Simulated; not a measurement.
# How Si expands on heating

Si (space group Fd3̄m, No. 227); a = 5.468 Å. Computed with PBE phonons from Quantum ESPRESSO in the quasi-harmonic approximation.

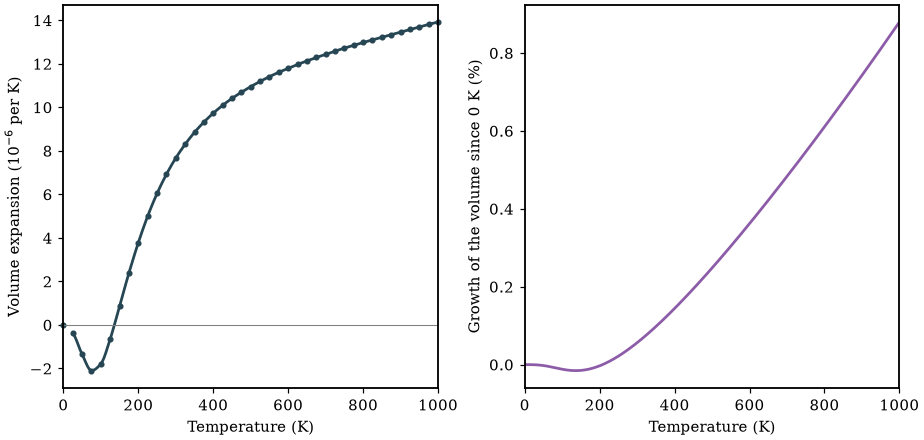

At 300 K the volume grows by 7.7 × 10⁻⁶ per kelvin, which is 2.6 × 10⁻⁶ for a length. Below about 140 K the coefficient is negative: there the crystal contracts as it warms. From 0 to 1000 K the volume grows by 0.88 % in all. The quasi-harmonic approximation behind this lets the phonons depend on the volume and on nothing else, which fails near melting.

The crystal structure behind this run, an ordinary form of Si, was measured under non-ambient conditions.

Measured cost of this study's runs, whether or not they are used above (Quantum ESPRESSO's pw.x, PBE, Si, cutoff 40 Ry), all on 4 MPI ranks of Intel Xeon Platinum 8259CL at 2.50GHz (Skylake/Cascade Lake), shared host:

| run | atoms | k-mesh | supercell | runs | wall time |
| --- | --- | --- | --- | --- | --- |
| SCF | 2 | 6×6×6 | – | 1 | 2.7 s |
| cell relaxation | 2 | 10×10×10 | – | 1 | 15 s |
| SCF | 2 | 12×12×12 | – | 6 | 4.7 to 5.5 s each |
| SCF | 54 in the unit cell | 2×2×2 | 3×3×3 | 4 | 11 to 13 min each |
| SCF | 54 in the unit cell | 3×3×3 | 3×3×3 | 2 | 16 to 18 min each |

[This study's Quantum ESPRESSO runs used version 7.5.]
